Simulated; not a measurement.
# Au_C (0) in a 128-atom cell of C (Fd-3m)

Wanted: the geometry of Au_C at charge 0 in C (Fd-3m), and the states that it brings. We take a cell of 128 host atoms with 1 C taken out and 1 Au put in.

Program: an electronic-structure code. Level of theory: plane-wave PAW DFT, PBEsol; relaxation and single points of a defect supercell. Results are calculated unless marked as measured.

## 1. Starting point

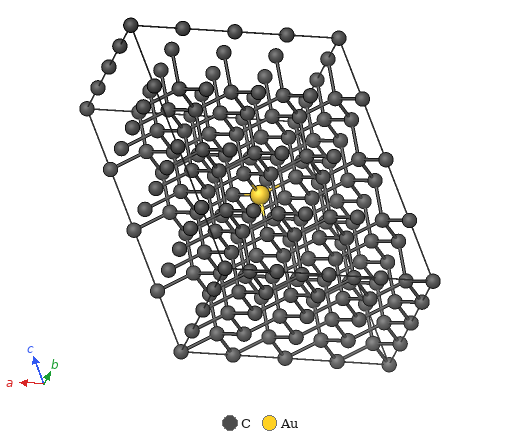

The starting structure, seen from a free direction (carbon dark grey, gold yellow). Bonds to atoms that aren't drawn are left out. Some periodic images of atoms are drawn too.

The cell holds 128 atoms: 127 C and 1 Au. Its edges and angles: a = 10.052 Å, b = 10.052 Å, c = 10.052 Å, α = 60.0°, β = 60.0°, γ = 60.0°. It derives from C (space group Fd-3m). Nearest the centre at fractional (0.500, 0.500, 0.500): Au85 at 0.00 Å, C86 at 1.54 Å, C54 at 1.54 Å, C78 at 1.54 Å, C84 at 1.54 Å, C53 at 2.51 Å, C55 at 2.51 Å, C83 at 2.51 Å.

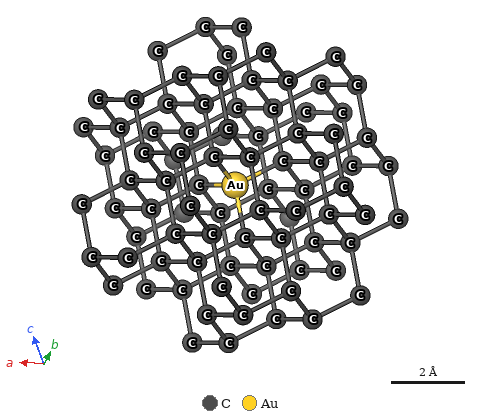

The atoms within 5 Å of the centre.

The host's dielectric constants go in as inputs: 5.87 for the electrons alone, 5.87 with the ions, from a response run on this crystal (DFPT, PBEsol) at that run's own cell.

The cell's shortest repeat is 10.1 Å.

The run is spin-polarised, with the moment locked to 1 μB.

## 2. Relaxing the atoms, PBEsol

Each atom starts 0.05 Å or so off its site in a random direction: a symmetric start keeps its symmetry, and would miss off-centre moves and Jahn–Teller distortions. Forces are taken at one point at (¼, ¼, ¼). The electron count is odd, so at least one spin is unpaired; this run locks the moment at 1 μB.

Input file q0_M1.relax/input.yaml:

```yaml
crystal:
  lattice:
    - [0.0, 1.77688093, 1.77688093]
    - [1.77688093, 0.0, 1.77688093]
    - [1.77688093, 1.77688093, 0.0]
  atoms:
    - { symbol: C, position: [0.0, 0.0, 0.0] }
    - { symbol: C, position: [0.25, 0.25, 0.25] }
  supercell: [4, 4, 4]
  defects: [{ substitution: { at: 84, symbol: Au } }]
basis:
  ecutwfc: 420
  xc_grid: 2
hamiltonian:
  xc: pbesol
  pseudopotentials: { kind: paw, paw: { folder: soft_1 }, xc_functional: pbe }
kpoints:
  mp_grid: { grid: [1, 1, 1], shift: [0.25, 0.25, 0.25] }
magnetization:
  spin_polarized: true
  initial_magnetization: 1
  spin_locking: { lock_magnetization: hard }
scf:
  occupations: { method: fixed }
  max_iter: 80
output:
  forces: true
  charged_corrections: { epsilon: 5.87, static_epsilon: 5.87 }
relax:
  f_tol: 0.02
  max_steps: 80
  random_displacement: { amplitude: 0.05, seed: 7938 }
checkpoint:
  write: "../q0_M1.relax.run"
  compress: false
  write_wavefunctions: true
  write_every: 100000
```

Run with:

```console
$ dft run input.yaml --threads 4 --pin off --max-ram 7536MiB --backend cpu --events-out ev --progress --plain --runs-dir out
```

Numbers of over 12 decimals in the logs are rounded to 6 here.

What it wrote:

```text
[... repeated set-up lines and file paths are left out, and long positions are rounded to six places ...]
Engine: dft, x86_64-unknown-linux-gnu
Pseudopotentials: kind: paw
Pseudopotential: C, paw, valence charge 4, recommended cutoff 420 eV (normal), soft_1/C.paw
Pseudopotential: Au, paw, valence charge 19, recommended cutoff 420 eV (normal), soft_1/Au.paw
Functional definition: PBEsol
  exchange = pbesol_x
  correlation = pbesol_c
Crystal: 128 atoms, lattice volume = 718.100 Å³
Basis set: ecut = 420 eV, 14163 PW (Γ), exchange–correlation on 144×144×144 points (8 copies of the dense FFT grid, shifted against one another)
Bands: 392, of which v1, the nominal top of the filled ones, is band 264 counted from 1 (263 counted from 0)
Symmetry: 1 space group operations
k-points: 1
Non-local potential: C, projectors of the file, l = 0: 2, l = 1: 2, l = 2: 1
Non-local potential: Au, projectors of the file, l = 0: 3, l = 1: 2, l = 2: 2, l = 3: 1
PAW form: soft (Blöchl's): semilocal exchange-correlation on the pseudo side does not see the compensation charge
PAW frozen core: C, regenerated for the run's functional, and the local potential with it (the file was generated under x = pbe(κ = 0.804, μ = 0.219515), c = pbe(β = 0.066725))
PAW frozen core: Au, regenerated for the run's functional, and the local potential with it (the file was generated under x = pbe(κ = 0.804, μ = 0.219515), c = pbe(β = 0.066725))
PAW one-centre angular grid: C, 110 points (default); XC on 64 Gauss nodes
PAW one-centre angular grid: Au, 590 points (default); XC on 64 Gauss nodes
Initial density: superposition of atomic densities (chi_scale 0.1, normalization cell)
Starting moments: Σ|m| = 1 μB on 128 of 128 sites
Initial wavefunctions: pseudopotential atomic-orbital guess
Functional: x = pbesol(κ = 0.804, μ = 0.123457), c = pbesol(β = 0.046)
SCF iter   1: F=—  HF=-44334.784858 eV  |F-HF|=—  |Δ(HF+E_count)|=         —  Δρ=7.45e-2 (↑7.38e-2 ↓7.45e-2)  dr2=1.25e2  dr2_m=5.21e-2  M=1.000 μB ∫|m|=1.001 μB  β_m=0.30  ethr=3.10e-3  ⟨swp⟩=4.0  Hψ=2640  notcnv=0  defer=248
preconditioner: auto → Resta (q_TF=auto, 2.591 Å⁻¹)  ε∞=4.4  [insulator: Δε(μ)=0.144 eV  Ē_g=17.198 eV  n_scr=180 (ndim 8)  ℏωp=31.6 eV  f_vac=0.000  ε∞_Penn≈4.4]
spin=Collinear: Resta preconditioning applied to the charge; magnetization (m = ρ↑ − ρ↓) channel mixes plain (no charge-response kernel on spin).
SCF iter   2: F=—  HF=-44311.644262 eV  |F-HF|=—  |Δ(HF+E_count)|=    2.31e1  Δρ=5.23e-2 (↑5.19e-2 ↓5.23e-2)  dr2=5.71e1  dr2_m=5.11e-2  M=1.000 μB ∫|m|=1.013 μB  β_m=0.61  ethr=3.10e-3  ⟨swp⟩=3.0  Hψ=1334  notcnv=0  defer=251
SCF iter   3: F=—  HF=-44290.593901 eV  |F-HF|=—  |Δ(HF+E_count)|=    2.11e1  Δρ=1.38e-2 (↑1.31e-2 ↓1.38e-2)  dr2=5.58e0  dr2_m=3.31e-2  M=1.000 μB ∫|m|=1.036 μB  β_m=0.60  ethr=3.10e-3  ⟨swp⟩=3.0  Hψ=1343  notcnv=0  defer=250
SCF iter   4: F=—  HF=-44289.997824 eV  |F-HF|=—  |Δ(HF+E_count)|=   5.96e-1  Δρ=6.52e-3 (↑6.52e-3 ↓6.18e-3)  dr2=1.28e0  dr2_m=2.91e-3  M=1.000 μB ∫|m|=1.081 μB  β_m=0.52  ethr=1.06e-3  ⟨swp⟩=3.0  Hψ=1079  notcnv=0  defer=253
SCF iter   5: F=—  HF=-44289.761925 eV  |F-HF|=—  |Δ(HF+E_count)|=   2.36e-1  Δρ=3.56e-3 (↑3.20e-3 ↓3.56e-3)  dr2=2.77e-1  dr2_m=3.62e-3  M=1.000 μB ∫|m|=1.138 μB  β_m=0.76  ethr=2.43e-4  ⟨swp⟩=3.0  Hψ=810  notcnv=0  defer=253
SCF iter   6: F=—  HF=-44289.812287 eV  |F-HF|=—  |Δ(HF+E_count)|=   5.04e-2  Δρ=9.11e-3 (↑4.73e-3 ↓9.11e-3)  dr2=1.30e0  dr2_m=7.70e-2  M=1.000 μB ∫|m|=1.467 μB  β_m=0.62  ethr=5.25e-5  ⟨swp⟩=3.5  Hψ=1081  notcnv=0  defer=253  recentre
SCF iter   7: F=—  HF=-44289.781111 eV  |F-HF|=—  |Δ(HF+E_count)|=   3.12e-2  Δρ=2.80e-3 (↑1.09e-3 ↓2.80e-3)  dr2=1.13e-1  dr2_m=6.40e-3  M=1.000 μB ∫|m|=1.342 μB  β_m=0.53  ethr=5.25e-5  ⟨swp⟩=3.0  Hψ=1074  notcnv=0  defer=253
SCF iter   8: F=—  HF=-44289.775167 eV  |F-HF|=—  |Δ(HF+E_count)|=   5.94e-3  Δρ=2.03e-3 (↑7.09e-4 ↓2.03e-3)  dr2=2.44e-2  dr2_m=1.03e-2  M=1.000 μB ∫|m|=1.474 μB  β_m=0.64  ethr=2.15e-5  ⟨swp⟩=2.5  Hψ=678  notcnv=0  defer=253
SCF iter   9: F=—  HF=-44289.783522 eV  |F-HF|=—  |Δ(HF+E_count)|=   8.36e-3  Δρ=1.53e-3 (↑9.09e-4 ↓1.53e-3)  dr2=5.00e-3  dr2_m=9.41e-3  M=1.000 μB ∫|m|=1.634 μB  β_m=0.82  ethr=4.63e-6  ⟨swp⟩=3.5  Hψ=1071  notcnv=0  defer=250
SCF iter  10: F=—  HF=-44289.801490 eV  |F-HF|=—  |Δ(HF+E_count)|=   1.80e-2  Δρ=8.13e-4 (↑8.13e-4 ↓5.98e-4)  dr2=2.74e-3  dr2_m=2.72e-3  M=1.000 μB ∫|m|=1.894 μB  β_m=0.91  ethr=9.49e-7  ⟨swp⟩=4.0  Hψ=1203  notcnv=0  defer=253
SCF iter  11: F=—  HF=-44289.803050 eV  |F-HF|=—  |Δ(HF+E_count)|=   1.56e-3  Δρ=5.41e-4 (↑5.38e-4 ↓5.41e-4)  dr2=2.31e-3  dr2_m=1.49e-3  M=1.000 μB ∫|m|=2.016 μB  β_m=0.90  ethr=5.19e-7  ⟨swp⟩=3.5  Hψ=1203  notcnv=0  defer=253
SCF iter  12: F=—  HF=-44289.804514 eV  |F-HF|=—  |Δ(HF+E_count)|=   1.46e-3  Δρ=3.25e-4 (↑1.39e-4 ↓3.25e-4)  dr2=1.05e-3  dr2_m=2.01e-4  M=1.000 μB ∫|m|=1.914 μB  β_m=0.84  ethr=4.38e-7  ⟨swp⟩=3.5  Hψ=1208  notcnv=0  defer=253
SCF iter  13: F=—  HF=-44289.804459 eV  |F-HF|=—  |Δ(HF+E_count)|=   5.44e-5  Δρ=1.66e-4 (↑1.52e-4 ↓1.66e-4)  dr2=7.84e-5  dr2_m=1.49e-4  M=1.000 μB ∫|m|=1.916 μB  β_m=0.92  ethr=2.00e-7  ⟨swp⟩=2.5  Hψ=1045  notcnv=0  defer=253
SCF iter  14: F=—  HF=-44289.804711 eV  |F-HF|=—  |Δ(HF+E_count)|=   2.52e-4  Δρ=3.63e-5 (↑3.63e-5 ↓2.83e-5)  dr2=1.32e-5  dr2_m=4.49e-6  M=1.000 μB ∫|m|=1.940 μB  β_m=0.87  ethr=1.49e-8  ⟨swp⟩=4.0  Hψ=1309  notcnv=0  defer=253
SCF iter  15: F=—  HF=-44289.804713 eV  |F-HF|=—  |Δ(HF+E_count)|=   2.33e-6  Δρ=2.29e-5 (↑2.29e-5 ↓1.15e-5)  dr2=1.77e-6  dr2_m=1.76e-6  M=1.000 μB ∫|m|=1.938 μB  β_m=0.93  ethr=1.90e-9  ⟨swp⟩=4.0  Hψ=1849  notcnv=0
SCF iter  16: F=—  HF=-44289.804715 eV  |F-HF|=—  |Δ(HF+E_count)|=   1.59e-6  Δρ=7.80e-6 (↑7.80e-6 ↓6.67e-6)  dr2=4.73e-7  dr2_m=2.57e-7  M=1.000 μB ∫|m|=1.936 μB  β_m=0.96  ethr=3.36e-10  ⟨swp⟩=4.0  Hψ=1824  notcnv=0
SCF iter  17: F=-44289.804715 eV  HF=-44289.804715 eV  |F-HF|=3.22e-8  |Δ(HF+E_count)|=   3.53e-7  Δρ=2.52e-6 (↑1.27e-6 ↓2.52e-6)  dr2=5.68e-8  dr2_m=1.39e-8  M=1.000 μB ∫|m|=1.935 μB  ethr=8.98e-11  ⟨swp⟩=3.5  Hψ=1347  notcnv=0
SCF 1 converged in 17 iterations: F = -44289.804715 eV  dr2 = 5.68e-8
  greatest PAW one-centre occupation: 1.002 electrons in one spin orbital (limit 2), on the Au atom at site 84 (counted from 0), in its partial waves of l = 1
relax step   1: F+E_penalty+E_count = -44289.80471528 eV  Δ(F+E_penalty+E_count) = +0.000e0 eV  max|allowed force component| = 2.165e1 eV/Å  Δτ_max = 0.0000 Å  (17 SCF iters, dr2 threshold 1.00e-5 eV, accepted)
[... the SCF cycles and remarks between the steps are left out from here to the last step ...]
relax step   2: F+E_penalty+E_count = -44310.41168095 eV  Δ(F+E_penalty+E_count) = -2.061e1 eV  max|allowed force component| = 8.279e0 eV/Å  Δτ_max = 0.1968 Å  (8 SCF iters, dr2 threshold 1.00e-4 eV, accepted)
relax step   3: F+E_penalty+E_count = -44316.06750991 eV  Δ(F+E_penalty+E_count) = -5.656e0 eV  max|allowed force component| = 3.308e0 eV/Å  Δτ_max = 0.2000 Å  (14 SCF iters, dr2 threshold 1.00e-4 eV, accepted)
relax step   4: F+E_penalty+E_count = -44316.51747692 eV  Δ(F+E_penalty+E_count) = -4.500e-1 eV  max|allowed force component| = 1.067e0 eV/Å  Δτ_max = 0.1447 Å  (10 SCF iters, dr2 threshold 1.00e-4 eV, accepted)
relax step   5: F+E_penalty+E_count = -44316.04791761 eV  Δ(F+E_penalty+E_count) = +4.696e-1 eV  max|allowed force component| = 2.656e0 eV/Å  Δτ_max = 0.2000 Å  (10 SCF iters, dr2 threshold 1.00e-4 eV, rejected (line search))
relax step   6: F+E_penalty+E_count = -44316.62063000 eV  Δ(F+E_penalty+E_count) = -1.032e-1 eV  max|allowed force component| = 2.738e-1 eV/Å  Δτ_max = 0.0679 Å  (14 SCF iters, accepted)
relax step   7: F+E_penalty+E_count = -44316.62922371 eV  Δ(F+E_penalty+E_count) = -8.594e-3 eV  max|allowed force component| = 1.669e-1 eV/Å  Δτ_max = 0.0154 Å  (8 SCF iters, dr2 threshold 4.94e-6 eV, accepted)
relax step   8: F+E_penalty+E_count = -44316.63307067 eV  Δ(F+E_penalty+E_count) = -3.847e-3 eV  max|allowed force component| = 1.918e-1 eV/Å  Δτ_max = 0.0103 Å  (9 SCF iters, dr2 threshold 1.83e-6 eV, accepted)
relax step   9: F+E_penalty+E_count = -44316.63615490 eV  Δ(F+E_penalty+E_count) = -3.084e-3 eV  max|allowed force component| = 9.280e-2 eV/Å  Δτ_max = 0.0135 Å  (8 SCF iters, dr2 threshold 1.37e-5 eV, accepted)
relax step  10: F+E_penalty+E_count = -44316.63760679 eV  Δ(F+E_penalty+E_count) = -1.452e-3 eV  max|allowed force component| = 5.540e-2 eV/Å  Δτ_max = 0.0069 Å  (9 SCF iters, dr2 threshold 2.02e-6 eV, accepted)
relax step  11: F+E_penalty+E_count = -44316.63804050 eV  Δ(F+E_penalty+E_count) = -4.337e-4 eV  max|allowed force component| = 8.405e-2 eV/Å  Δτ_max = 0.0059 Å  (9 SCF iters, dr2 threshold 7.19e-7 eV, accepted)
relax step  12: F+E_penalty+E_count = -44316.63817382 eV  Δ(F+E_penalty+E_count) = -1.333e-4 eV  max|allowed force component| = 1.036e-2 eV/Å  Δτ_max = 0.0024 Å  (8 SCF iters, dr2 threshold 2.52e-6 eV, accepted)
iter 1 solved again at ethr=1.00e-12 eV; its pass at ethr=3.10e-3 eV (dr2=3.50e-9 eV) is discarded
SCF iter   1: F=—  HF=-44316.638174 eV  |F-HF|=—  |Δ(HF+E_count)|=         —  Δρ=5.17e-7 (↑5.17e-7 ↓4.02e-7)  dr2=3.56e-9  dr2_m=7.93e-10  M=1.000 μB ∫|m|=1.255 μB  β_m=0.30  ethr=1.00e-12  ⟨swp⟩=2.0  Hψ=2272  notcnv=0  defer=242
iter 2 did not close the SCF: its close was put off for a magnetic moment that had not settled (scf_convergence_deferred on its scf_iter line)
SCF iter   2: F=-44316.638174 eV  HF=-44316.638174 eV  |F-HF|=1.02e-10  |Δ(HF+E_count)|=  2.18e-10  Δρ=3.45e-7 (↑3.45e-7 ↓3.05e-7)  dr2=8.08e-10  dr2_m=5.40e-10  M=1.000 μB ∫|m|=1.255 μB  β_m=0.49  ethr=1.00e-12  ⟨swp⟩=2.0  Hψ=1319  notcnv=0
SCF iter   3: F=-44316.638174 eV  HF=-44316.638174 eV  |F-HF|=2.04e-10  |Δ(HF+E_count)|=  4.66e-10  Δρ=2.26e-7 (↑2.26e-7 ↓2.05e-7)  dr2=9.47e-11  dr2_m=2.86e-10  M=1.000 μB ∫|m|=1.255 μB  ethr=1.00e-12  ⟨swp⟩=1.0  Hψ=1437  notcnv=0
SCF 13 converged in 3 iterations: F = -44316.638174 eV  dr2 = 9.47e-11
relax step  13: F+E_penalty+E_count = -44316.63817382 eV  Δ(F+E_penalty+E_count) = -2.699e-9 eV  max|allowed force component| = 1.037e-2 eV/Å  Δτ_max = 0.0000 Å  (3 SCF iters, accepted)
NSCF: frozen V_eff on 1 k-points
the band table was solved once a step of the walk had ended and its energy, with any forces and stress, was formed, with the checks that follow a solve (3593 applications of the Hamiltonian). They found nothing against the state; [...]
SCF converged after 3 iterations
Magnetization: 1.0000 μB (264.0000 up, 263.0000 down)
Absolute magnetization: 1.2629 μB (∫|ρ↑−ρ↓|, with the PAW one-centre terms)
Spin contamination: 0.0214 ħ² per cell (⟨S²⟩ above its minimum at these occupations)
Per-site moments (μB) at R_I (Å): [(-5.12902897978328e-5, 0.634218), (0.000321174, 0.633924), (-5.27068829360662e-5, 0.633587), [... 125 left out ...]
Free energy (F): -44316.638174 eV
Harris-Foulkes:  -44316.638174 eV  (|F-HF|=2.04e-10)
Internal energy: -44316.638174 eV  (E = F + TS)
E sigma→0 (E₀):  -44316.638174 eV
Fermi energy:    16.014976 (↑ 16.014976, ↓ 15.890645) eV
--- Per-component energies (eV) ---
  E_band       = 2119.645589
  E_kinetic    = 12082.313200
  E_local      = -9630.201374  (includes V_loc(G=0)·N_el)
  E_nonlocal   = 3024.960464
  E_hartree    = 2895.112945
  E_xc         = -6259.060024
  E_vxc        = -7751.506965  (∫ρ·V_xc dr)
  E_paw        = -21797.908703  (= ΣΔE_a)
  E_vpaw       = -1396.149733  (= ΣTr[D̂ρ^β])
  E_aug_tail   = 0.004041  (compensation charges beyond the density's cutoff)
  E_ewald      = -24634.848011
  E_core_change = 2.989289  (= ΣΔE_core)
  E_smearing   = -0.000000  (= −TS)
  E_closure    = 0.000000  (closes the sum)
  Σ components = -44316.638174   (vs F -44316.638174, Δ=0.00e0)
--- Forces (eV/Å), atoms counted from 1 ---
  atom   1  C     -0.00006293    -0.00003781    -0.00028215
  atom   2  C     -0.00049714     0.00034293    -0.00050395
  [... 50 atoms left out ...]
  atom  53  C      0.00471031    -0.00004027    -0.00152819
  atom  54  C     -0.00263795    -0.00588775     0.00255359
  atom  55  C     -0.00023112    -0.00300941    -0.00229216
  [... 5 atoms left out ...]
  atom  61  C      0.00063417    -0.00003819    -0.00383692
  [... 16 atoms left out ...]
  atom  78  C     -0.00809305    -0.00137378    -0.00587153
  atom  79  C      0.00296666    -0.00051371    -0.00312328
  [... 4 atoms left out ...]
  atom  84  C      0.00329799    -0.00844369    -0.00023337
  atom  85  Au    -0.01036536    -0.00437140    -0.00319198
  atom  86  C      0.00371204    -0.00276440     0.00336968
  atom  87  C      0.00654073     0.00475692    -0.00112024
  [... 41 atoms left out ...]
  max |Σ_I F_I| component: 5.03e-6 eV/Å
--- Band table (eV) ---
  k-point 0 ↑: bands = ["-92.5953", "-44.1559", "-44.0796", "-43.9794", [... 384 left out ...] "24.8491", "24.8549", "24.8878", "24.8917"]
  k-point 0 ↓: bands = ["-92.4974", "-44.0237", "-43.9978", "-43.8640", [... 384 left out ...] "24.8628", "24.8636", "24.9001", "24.9121"]
--- Relaxed structure (13 steps of the walk, 12 accepted, 0 SCFs on fresh bases) ---
  F+E_penalty+E_count = -44316.63817382 eV   max|allowed force component| = 1.037e-2 eV/Å
  atoms:
    - { symbol: C, position: [0.000128, -0.000601, 0.000365] }
    - { symbol: C, position: [0.062849, 0.062124, 0.062536] }
    [... 50 atoms left out ...]
    - { symbol: C, position: [0.245200, 0.501579, 0.500001] }
    - { symbol: C, position: [0.275735, 0.576835, 0.572820] }
    - { symbol: C, position: [0.246261, 0.501471, 0.752581] }
    [... 5 atoms left out ...]
    - { symbol: C, position: [0.243079, 0.755308, 0.500951] }
    [... 16 atoms left out ...]
    - { symbol: C, position: [0.577561, 0.275122, 0.572750] }
    - { symbol: C, position: [0.502215, 0.245554, 0.752540] }
    [... 4 atoms left out ...]
    - { symbol: C, position: [0.572406, 0.571588, 0.268068] }
    - { symbol: Au, position: [0.508358, 0.507731, 0.494420] }
    - { symbol: C, position: [0.575322, 0.574573, 0.587492] }
    - { symbol: C, position: [0.501762, 0.501024, 0.760242] }
    [... 41 atoms left out ...]
```

Elapsed: 4.6 min, on 4 threads of Intel Xeon Platinum 8488C (Sapphire Rapids), shared host; peak memory 3.4 GiB; 18 min of CPU time.

Step by step:

```csv
step,energy less that of the first step (eV),largest force component (eV/Å)
1,0.0000,21.6491
2,-20.6070,8.2793
3,-26.2628,3.3084
4,-26.7128,1.0667
5,-26.2432,2.6561
6,-26.8159,0.2738
7,-26.8245,0.1669
8,-26.8284,0.1918
9,-26.8314,0.0928
10,-26.8329,0.0554
11,-26.8333,0.0840
12,-26.8335,0.0104
13,-26.8335,0.0104
```

Relaxation step 5 was tried and not accepted.

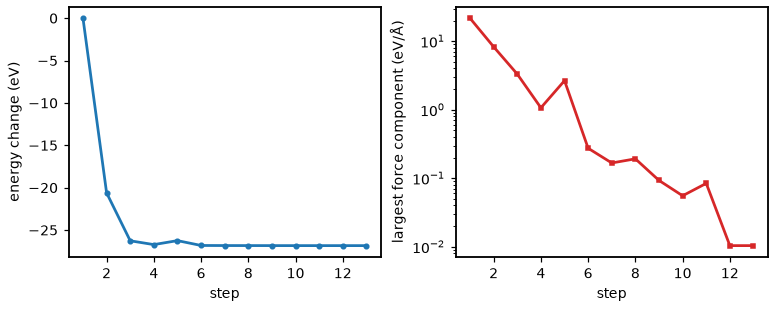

Energy and largest force along the relaxation.

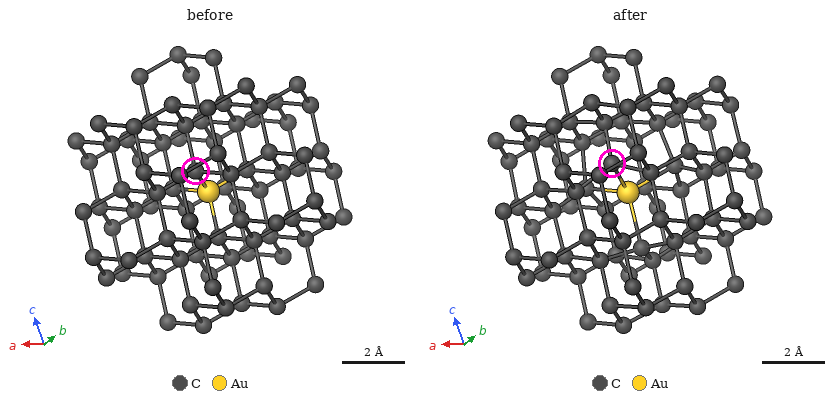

Before and after: the atoms that start within 5 Å of the centre. C86, which moves most, is ringed if it is among them.

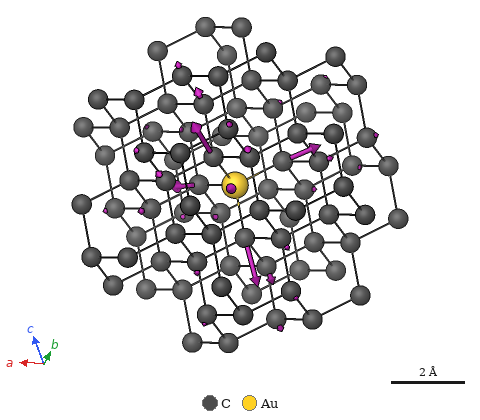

Displacements in the relaxation from the typed sites near the centre, exaggerated, the mean shift taken out; the longest in the cell stands for 0.41 Å.

The atoms that moved most (Å, from the sites as typed, ahead of the random displacement, the mean shift of all atoms taken out):

```csv
atom,dx,dy,dz,length
C86,0.264,0.264,0.178,0.414
C84,-0.250,-0.250,0.136,0.379
C54,0.176,-0.192,-0.159,0.305
C78,-0.192,0.176,-0.158,0.304
Au85,0.016,0.015,0.115,0.117
C87,0.081,0.081,0.020,0.116
C83,-0.079,-0.079,0.005,0.112
C93,0.059,0.036,0.029,0.075
```

The largest force component ends at 0.0104 eV/Å, within the tolerance of 0.02 eV/Å. The energy fell by 26.83 eV, counted from the randomly displaced start.

Neighbours of Au85 at the end:

```csv
atom,distance (Å)
C86,1.868
C84,1.868
C78,1.911
C54,1.911
C93,2.485
C117,2.485
C91,2.489
C115,2.490
```

(Continued in part 2 of 2.)

[Logs are printed without paths, hosts, clocks, repeated set-up lines and the standing remarks that a program may print on its own settings, such as how far it seeks lower states.]

[Hosts, paths, dates, database ids (printed as entryN), source tags and the programs' standing remarks are cut or masked in the printed files.]

[A defect's name tells the site on which it was built; relaxed atoms can leave that site.]

[For some hosts the program warned that the k-mesh of the response run may be too coarse for force constants and the static dielectric constant; such warnings are not shown here.]
